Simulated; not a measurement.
# Vibrational modes of Zr₂Ir

Zr₂Ir, tetragonal, space group I4/mcm (No. 140). Drawn are two of the zone-centre modes. The arrows give direction and relative size of each atom's displacement. Modes computed with PBEsol by linear response (a plane-wave cutoff of 420 eV and 8 × 8 × 8 k-points), at the computed lattice constants.

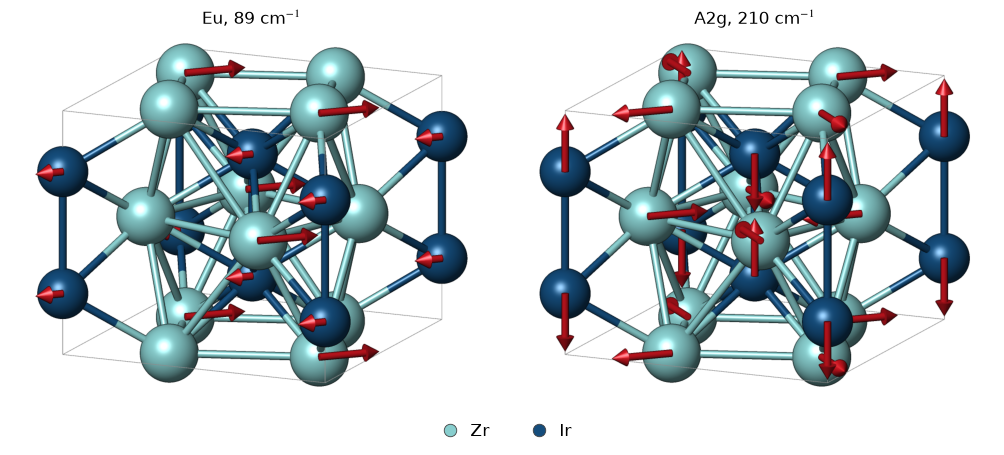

- The Eu mode at 89 cm⁻¹ is twofold, so the motion can also point elsewhere; in it Zr has 69 % of the kinetic energy.
- The A2g mode at 210 cm⁻¹: Zr has 52 % of the kinetic energy.

Away from the zone centre this structure has imaginary frequencies with PBEsol, so it isn't stable at this level.

Measured cost: 5.4 s on 1 × NVIDIA GB200 with 16 threads of Arm Neoverse V2, shared host (DFPT phonons, PBEsol, Zr2Ir, 6 atoms, k-mesh 8×8×8, cutoff 420 eV).
